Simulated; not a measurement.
# Charge state −1 of Hf_Si in Si3N4 (P6_3/m), part 2 of 2

How does the lattice of Si3N4 (P6_3/m) respond to Hf_Si at charge −1, and which states lie at the filling edge? The model is a cell of 126 host atoms with 1 Si taken out and 1 Hf put in.

Plane-wave PAW DFT, PBEsol; relaxation and single points of a defect supercell at fixed charge in a uniform background.

So far: The structure; Relaxation, PBEsol.

## 2. Relaxation, PBEsol (continued)

Level of this step: plane-wave PAW DFT, PBEsol; relaxation of all atoms of a defect supercell at fixed charge in a uniform background; PAW set soft_1.

Step by step:

```
step  energy less that of the first step (eV)  largest force component (eV/Å)
   1                                   0.0000                         13.1776
   2                                  -8.2177                          3.9049
   3                                 -10.6776                          0.9761
   4                                 -10.8745                          0.7633
   5                                 -11.0312                          0.5555
   6                                 -11.0561                          0.5997
   7                                 -11.0394                          0.6063
   8                                 -11.0879                          0.1086
   9                                 -11.0920                          0.0655
  10                                 -11.0924                          0.0156
```

Relaxation step 7 was tried and not accepted.

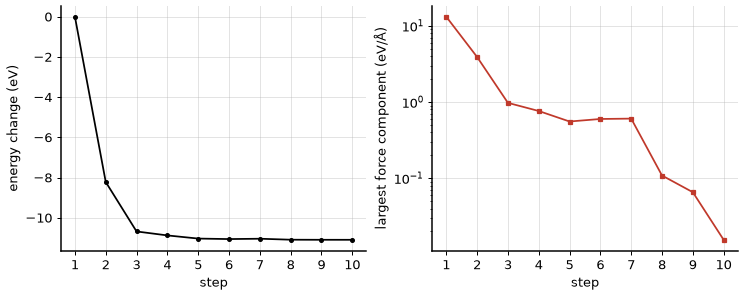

Energy and largest force along the relaxation.

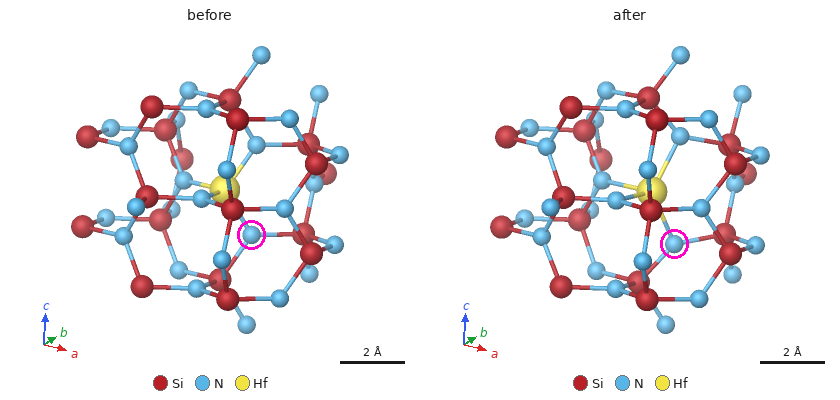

Before and after: the atoms that start within 5 Å of the centre. N71, which moves most, is ringed if it is among them.

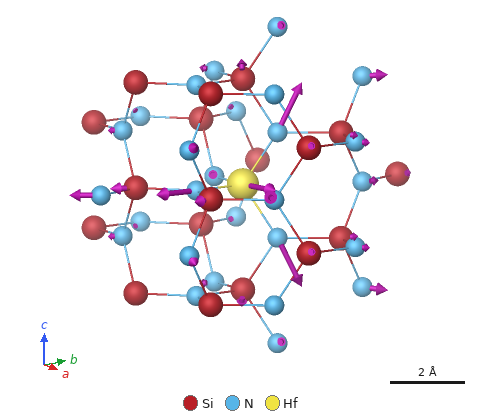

Displacements in the relaxation from the typed sites near the centre, exaggerated; the longest in the cell stands for 0.33 Å.

The atoms that moved most (Å, from the sites as typed, ahead of the random displacement):

```
atom      dx      dy      dz  length
 N71  -0.042   0.137  -0.292   0.325
N113  -0.040   0.136   0.291   0.324
 N62   0.227  -0.195   0.002   0.300
Hf44   0.207   0.210  -0.001   0.295
 N76   0.020  -0.159   0.000   0.160
 N83  -0.138  -0.053  -0.001   0.148
 N35   0.012   0.125  -0.011   0.126
N119   0.011   0.124   0.012   0.125
```

The largest force component ends at 0.0156 eV/Å, within the tolerance of 0.02 eV/Å. The energy fell by 11.09 eV, counted from the randomly displaced start.

Neighbours of Hf44 at the end:

```
atom  distance (Å)
 N71         1.976
N113         1.976
 N62         2.019
 N67         2.088
 N83         2.670
Si56         2.932
Si47         2.942
Si89         2.943
 Si2         2.997
Si86         2.999
```

## 3. Single point

Defect states can disperse in a cell of this size, so the energy is taken again at a 2×2×2 shifted mesh, on the relaxed structure. This run also reports how far each state near the gap is spread, and the spin density at the nuclei.

The sampling is now a 2×2×2 shifted mesh.

qm1_M1.point/input.yaml reads:

```yaml
crystal:
  checkpoint: "../qm1_M1.relax.run"
  host: checkpoint
total_charge: -1
basis:
  ecutwfc: 420
  xc_grid: 2
hamiltonian:
  xc: pbesol
  pseudopotentials: { kind: paw, paw: { folder: soft_1 }, xc_functional: pbe }
kpoints:
  mp_grid: { grid: [2, 2, 2], shift: [0.5, 0.5, 0.5] }
magnetization:
  spin_polarized: true
  initial_magnetization: 1
  spin_locking: { lock_magnetization: hard }
scf:
  occupations: { method: fermi_dirac, width: 0.01 }
  max_iter: 60
output:
  forces: true
  eigenvalues: true
  charged_corrections:
    epsilon: [4.29, 4.29, 4.37]
    static_epsilon: [8.29, 8.29, 8.25]
    defect_position: [0.352834, 0.473222, 0.583333]
  eigenstates: { localisation: true }
  populations: true
  efg: {}
  band_densities: [{ bands: [v1, v1] }, { bands: [c1, c1] }]
  write_density: true
  write_potential: true
  volumetric_format: npy
checkpoint:
  read: "../qm1_M1.relax.run"
  write: "../qm1_M1.point.run"
  compress: false
  write_wavefunctions: false
  write_every: 100000
```

Launch:

```bash
$ dft run input.yaml --threads 4 --pin off --max-ram 15073MiB --backend cpu --events-out ev --progress --plain --runs-dir out
```

Numbers of over 12 decimals in the logs are rounded to 6 here.

The program printed:

```text
[...]
crystal.checkpoint: the structure is that of <dir>, a `relax` run, at its step 10: its result, under pbesol at a charge of -1 e; 126 atoms read, 0 with a starting moment; crystal.structure_sha256 for this input is
Hf: output.efg is read without spin–orbit coupling, which moves field gradients at and beside such atoms by some per cent and up to a factor of two; PAW files take it under magnetization.noncollinear and magnetization.spin_orbit
[...]
Crystal: 126 atoms, lattice volume = 1318.628 Å³
Basis set: ecut = 420 eV, 25805 PW (Γ), exchange–correlation on 180×180×120 points (8 copies of the dense FFT grid, shifted against one another)
Bands: 426, of which v1, the nominal top of the filled ones, is band 300 counted from 1 (299 counted from 0)
Symmetry: 1 space group operations
[...]
k-points: 4 of 8 (time reversal used)
[...]
Stability of the state it starts from, as read at its close in the collinear treatment: not read negative (Ritz values of 1 − χ₀K, real part plus size of imaginary part, from 1.1 to 1.7, by its mixing steps under no symmetry); [...]
Starting moments: Σ|m| = 1 μB on 126 of 126 sites; this step starts from the density that it was given
[...]
iter 1 solved again at ethr=1.33e-7 eV; its pass at ethr=3.10e-3 eV (dr2=7.94e-4 eV) is discarded
[...]
SCF iter   5: F=-75928.924605 eV  HF=-75928.924605 eV  |F-HF|=1.58e-8  |Δ(HF+E_count)|=   3.20e-8  Δρ=4.91e-7 (↑4.86e-7 ↓4.91e-7)  dr2=1.54e-8  dr2_m=2.17e-10  M=1.000 μB ∫|m|=1.057 μB  ethr=8.81e-12  ⟨swp⟩=10.5  Hψ=21636  notcnv=0
SCF 1 converged in 5 iterations: F = -75928.924605 eV  dr2 = 1.54e-8
[...]
SCF converged after 5 iterations
Magnetization: 1.0000 μB (300.0000 up, 299.0000 down)
Absolute magnetization: 1.0626 μB (∫|ρ↑−ρ↓|, with the PAW one-centre terms)
[...]
Per-site moments (μB) at R_I (Å): [(0.000235959, 0.711999), (0.00626565, 0.682173), (8.974823556770064e-5, 0.709905), [... 123 left out ...]
Free energy (F): -75928.924605 eV
[...]
Internal energy: -75928.924605 eV  (E = F + TS)
E sigma→0 (E₀):  -75928.924605 eV
Fermi energy:    12.075058 (↑ 12.135063, ↓ 10.326216) eV
[...]
--- Forces (eV/Å), atoms counted from 1 ---
  atom   1  Si    -0.00383912    -0.00219660     0.00069396
  atom   2  Si     0.00307188     0.00311787    -0.00781529
  [... 41 atoms left out ...]
  atom  44  Hf     0.00987201    -0.01674083     0.00408679
  [... 4 atoms left out ...]
  atom  49  Si     0.00425581     0.00153268    -0.00255268
  [... 12 atoms left out ...]
  atom  62  N      0.00789545     0.00266888    -0.00434283
  [... 4 atoms left out ...]
  atom  67  N     -0.00801612    -0.00305459     0.00067498
  [... 3 atoms left out ...]
  atom  71  N     -0.00689570    -0.00283739     0.00262782
  [... 11 atoms left out ...]
  atom  83  N      0.00635443     0.00004788     0.00578394
  [... 2 atoms left out ...]
  atom  86  Si     0.00734408     0.00248070     0.00957349
  [... 4 atoms left out ...]
  atom  91  Si     0.00663715     0.00435121     0.00203781
  [... 21 atoms left out ...]
  atom 113  N     -0.01050354     0.00362013    -0.00312606
  [... 13 atoms left out ...]
  max |Σ_I F_I| component: 2.75e-5 eV/Å
--- PAW observables at the nuclei: V_zz in 10²¹ V/m², potentials from the cell's mean, atoms counted from 1 ---
  [... 2 lines on atoms farther from the defect left out ...]
  atom   2  Si V_zz =    +1.976514   η = 0.8296   by run symmetry: allowed
            electrostatic potential = -1360.734187 V   contact ρ = 12820.728102 e/Å³   contact ρ_s (e/Å³): all electrons +0.513969, valence +0.522200
  [... 82 lines on atoms farther from the defect left out ...]
  atom  44  Hf V_zz =   +27.766142   η = 0.4363   by run symmetry: allowed
[...]
atom  49  Si V_zz =    -1.828915   η = 0.6952   by run symmetry: allowed
[...]
atom  62  N  V_zz =    +3.201038   η = 0.0371   by run symmetry: allowed
[...]
atom  67  N  V_zz =    +3.160608   η = 0.8011   by run symmetry: allowed
[...]
atom  71  N  V_zz =    +3.142205   η = 0.7196   by run symmetry: allowed
[...]
atom  83  N  V_zz =    -3.691090   η = 0.0050   by run symmetry: allowed
[...]
atom  86  Si V_zz =    +1.972803   η = 0.8362   by run symmetry: allowed
[...]
atom  91  Si V_zz =    -1.825447   η = 0.6972   by run symmetry: allowed
[...]
atom 113  N  V_zz =    +3.138316   η = 0.7157   by run symmetry: allowed
[...]
F Makov-Payne    = n/a  (the rows are of the electrons' constant alone; dft place-levels tells what screens the charge)
[...]
--- Band table (eV; the first three rows and the last of 8) ---
[...]
[... further k-points left out ...]
--- Löwdin populations: 126 sites ---
  site symbol       q [e]    m [muB]
     0     Si      2.6485     0.0008
     1     Si      2.6688     0.0204
  [... 41 atoms left out ...]
    43     Hf     25.0680     0.4639
  [... 4 atoms left out ...]
    48     Si      2.6585     0.0047
  [... 12 atoms left out ...]
    61      N      5.8796     0.0045
  [... 4 atoms left out ...]
    66      N      5.8755     0.0128
  [... 3 atoms left out ...]
    70      N      5.8476     0.0082
  [... 11 atoms left out ...]
    82      N      5.8722    -0.0029
  [... 2 atoms left out ...]
    85     Si      2.6686     0.0204
  [... 4 atoms left out ...]
    90     Si      2.6585     0.0047
  [... 21 atoms left out ...]
   112      N      5.8475     0.0082
  [... 13 atoms left out ...]
  spilling = 0.013675 (of n_electrons = 599.000000)
--- Band densities, each state counted as filled ---
  window                                       electrons  max residual (eV)  cut levels
  bands: [v1, v1]                    1.000000 + 1.000000             3.0e-4           0
  bands: [c1, c1]                    1.000000 + 1.000000             2.6e-4           0
```

The job ended after 9.5 min (4 threads of Arm Neoverse V1, shared host; peak memory 10 GiB).

The column dr2 measures how far the density is from self-consistency, as an energy; F and HF (Harris–Foulkes) agree once it is small.

Under PBEsol at a 2×2×2 shifted mesh the largest force component on this structure is 0.02 eV/Å.

States next to the filling edge at the first k-point, on the run's own zero (eigenstates.tsv). The participation number counts the atoms that a state is spread over, of 126; bands count from 0.

```
spin  band  energy (eV)  occupation  participation  largest share on  share
down   293        7.824        1.00           35.4               N24   0.08
down   294        7.892        1.00           52.4               N23   0.06
down   295        7.947        1.00           30.9               N22   0.09
down   296        8.012        1.00           34.0               N62   0.08
down   297        8.084        1.00           45.5               N62   0.06
down   298        8.137        1.00           24.6               N62   0.12
down   299       12.444        0.00           12.1              Hf44   0.25
down   300       12.624        0.00           17.9              Hf44   0.20
down   301       12.758        0.00           64.6              Hf44   0.06
down   302       12.896        0.00           97.7              Hf44   0.04
down   303       13.031        0.00           73.5              Hf44   0.07
  up   294        7.888        1.00           53.2               N23   0.05
  up   295        7.942        1.00           30.9               N22   0.09
  up   296        8.006        1.00           34.5               N62   0.08
  up   297        8.077        1.00           47.1               N62   0.06
  up   298        8.131        1.00           24.4               N62   0.12
  up   299       11.704        1.00            8.5              Hf44   0.29
  up   300       12.559        0.00           15.0              Hf44   0.23
  up   301       12.728        0.00           54.0              Hf44   0.08
  up   302       12.874        0.00          101.4              Hf44   0.03
  up   303       13.005        0.00           76.9              Hf44   0.07
  up   304       13.067        0.00           92.1              Hf44   0.03
```

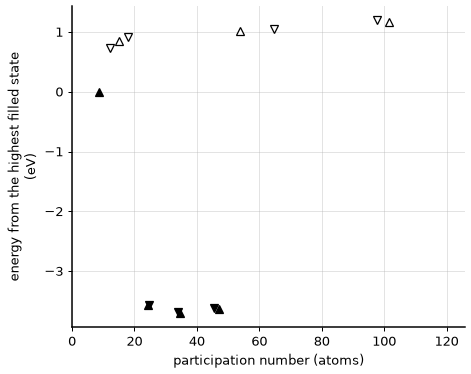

States next to the filling edge at the first k-point: energy against spread. Filled marks are occupied, open marks empty; triangles up and down are the spins.

Under PBEsol at the first k-point of a 2×2×2 shifted mesh, the highest filled state is spin up, spread over 9 of 126 atoms, and the lowest empty one, 0.74 eV above it, is spin down, spread over 12 of 126 atoms.

Löwdin populations of the atoms near the centre, and their excess over far atoms of the same element, which can also hold differences between inequivalent host sites (the log counts sites from 0):

```
atom  distance from the centre (Å)  electrons  excess
Hf44                          0.29     25.068       -
 N67                          1.80      5.876  -0.034
 N62                          2.03      5.880  -0.029
N113                          2.06      5.847  -0.062
 N71                          2.06      5.848  -0.062
 N83                          2.95      5.872  -0.037
Si86                          2.98      2.669   0.020
 Si2                          2.98      2.669   0.021
```

The largest moments in the atoms' spheres: Hf44 0.12, N77 0.02, Si47 0.01, Si89 0.01, N71 0.01, N113 0.01 μB.

Contact couplings A = (2/3) μ0 ge μB gN μN ρs / (2S h), for each element's most abundant magnetic isotope:

```
 atom  isotope  distance from the centre (Å)  contact spin density (e/Å³)  A (MHz)
 Si53     29Si                          4.70                        0.527    -69.4
 Si86     29Si                          2.98                        0.514    -67.7
  Si2     29Si                          2.98                        0.514    -67.7
  N77      14N                          3.37                        0.572     27.4
 Si56     29Si                          3.10                        0.170    -22.4
 Si52     29Si                          3.12                        0.165    -21.8
 Si45     29Si                          7.61                       0.0714     -9.4
Si101     29Si                          3.84                       0.0586     -7.7
 Si59     29Si                          3.84                       0.0579     -7.6
 Si51     29Si                          5.54                       0.0451     -5.9
```

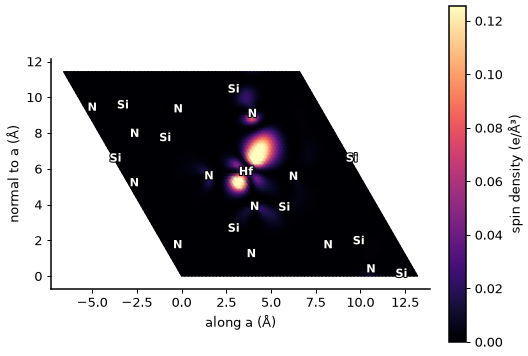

Spin density in the ab plane at fractional z = 0.583, through the centre, with atoms of Si and Hf and N within 0.45 Å of it.

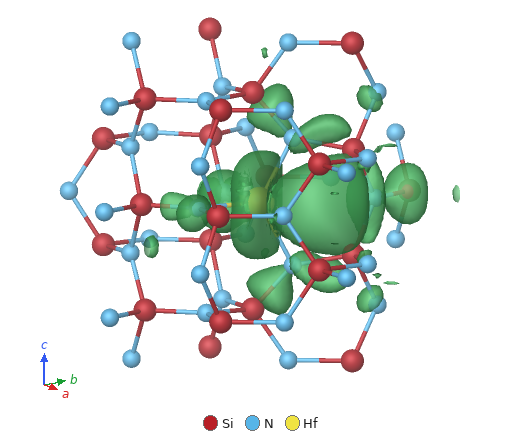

Surface of spin density = 0.0063 e/Å³, which holds about 70 % of the integral of its size. Atoms within 5.5 Å of the centre are drawn.

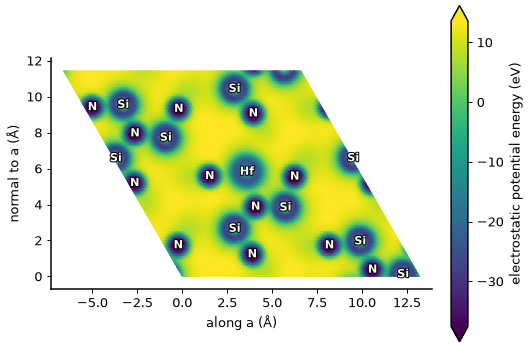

Electrostatic potential energy in the ab plane at fractional z = 0.583, through the centre, with atoms of Si and Hf and N within 0.45 Å of it. With pseudopotentials it is smooth inside the atoms' cores, unlike the true potential.

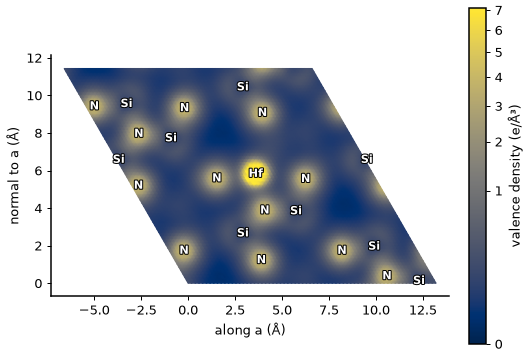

Valence density in the ab plane at fractional z = 0.583, through the centre, with atoms of Si and Hf and N within 0.45 Å of it. It is the smooth field of the valence electrons, not physical close to the nuclei. The colour scale is stretched toward low values.

From the caveats of place-levels on the PBEsol run of this state at a 2×2×2 shifted mesh, each cut to its opening words:

- charge −1 (1 μB): flagged: stability check not made

## 4. Outcome

```json
{
 "charge": "−1",
 "total moment": "1.00 μB, locked in the input",
 "energy gained in the first finished relaxation of this state as set up": "11.09 eV, from the randomly displaced start",
 "largest displacement from the ideal sites": "0.33 Å",
 "neighbours of Hf44": "N 1.98, N 1.98, N 2.02, N 2.09, N 2.67, Si 2.93, Si 2.94, Si 2.94 Å",
 "correction by place-levels, image charge and alignment (PBEsol)": "-0.04 eV",
 "move of Hf44 off its site": "0.29 Å",
 "highest filled state at the first k-point": "spin up, spread over 9 of 126 atoms",
 "lowest empty state at the first k-point": "0.74 eV above it, spin down, spread over 12 of 126 atoms",
 "largest contact hyperfine coupling": "-69 MHz (29Si, Si53)"
}
```

At charge −1 the cell relaxes by 11.09 eV from its start (a figure that depends in part on that start) in its first finished relaxation; after the last one (PBEsol) atoms stand up to 0.33 Å from the ideal sites; at the first k-point the highest filled state is spread over 9 of 126 atoms and the lowest empty one lies 0.74 eV above it. place-levels (PBEsol) holds charge −1 at 1 μB, and puts (0/−1) at 3.85 eV above the valence top, with a gap of 4.19 eV. The energy fell by 11.092 eV from the randomly displaced start; against the sites as typed, N71 ends farthest off, by 0.33 Å. Against a neutral run at the same places, place-levels reads the difference in charge as narrow (1.43 Å where it is widest against the cell, wide from 1.98 Å); the carrier so read can be that of either run. Limits: the images are only 8.7 Å apart; PBEsol makes the gap too small and tends to spread out bound carriers; spin–orbit coupling, which can matter with heavy atoms, is left out.

[Logs are printed without paths, hosts, clocks, repeated set-up lines and the standing remarks that a program may print on its own settings, such as how far it seeks lower states.]

[Hosts, paths, dates, database ids (printed as entryN), source tags and the programs' standing remarks are cut or masked in the printed files.]

[A defect's name tells the site on which it was built; relaxed atoms can leave that site.]

[For some hosts the program warned that the k-mesh of the response run may be too coarse for force constants and the static dielectric constant; such warnings are not shown here.]
